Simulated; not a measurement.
# How the atoms of SrC₂ vibrate

SrC₂ (space group R3̄m, No. 166). The arrows show how the atoms move in three of the vibrations at the zone centre; half a period later all arrows turn round. Modes computed with r²SCAN by linear response (a plane-wave cutoff of 500 eV and 9 × 9 × 9 k-points), at the computed lattice constants.

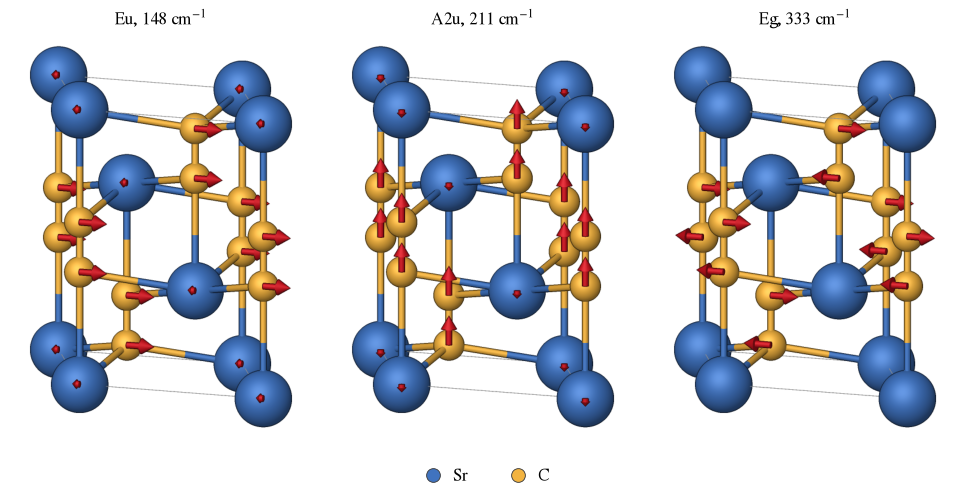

- The Eu mode at 148 cm⁻¹ is twofold, so the motion can also point elsewhere; in it C has 78 % of the kinetic energy. It absorbs infrared light.
- The A2u mode at 211 cm⁻¹: C has 78 % of the kinetic energy. It absorbs infrared light.
- The Eg mode at 333 cm⁻¹ is twofold, so the motion can also point elsewhere; in it the Sr atom stays at rest and the C atoms move. It absorbs no infrared light.
- The electric field that a polar vibration sets up near the zone centre splits off a longitudinal mode at a higher frequency, which isn't drawn here.

The run says nothing on whether this crystal structure is the stable one.

Cost of the run (DFPT phonons, r2SCAN, SrC2, 3 atoms, k-mesh 9×9×9, cutoff 500 eV): 2 min of wall time on 4 threads of Arm Neoverse V1, shared host.
